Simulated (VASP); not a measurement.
# Electronic density of states of WSi₂

WSi₂, tetragonal, space group I4/mmm (No. 139), a = 3.191 Å and c = 7.789 Å. Calculated in VASP with the PBE-D3(BJ) functional (14 × 14 × 14 k-points). The cell was relaxed with PBE-D3(BJ). Zero is the Fermi level.

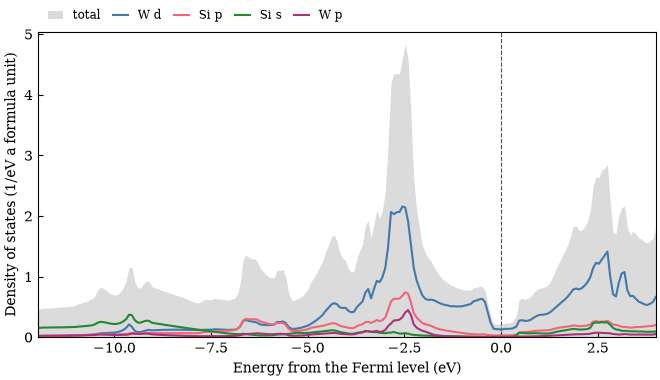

The density of states at the Fermi level is 0.21 per eV and formula unit; within 0.3 eV of it the states are mostly W d (about 60 %). The Fermi level lies in a dip, since the 2 eV below it average 0.81. The curves by orbital and the shares of the total count only what lies inside spheres round the atoms; the rest lies between them. Spin–orbit coupling is left out; with W in the crystal it would split and shift some of these bands.

Measured cost: 73 s on 2 MPI ranks of Intel Xeon Platinum 8488C (Sapphire Rapids), shared host (VASP, SCF and DOS, PBE+D3(BJ), Si2W, 3 atoms, k-mesh 14×14×14, cutoff 400 eV).
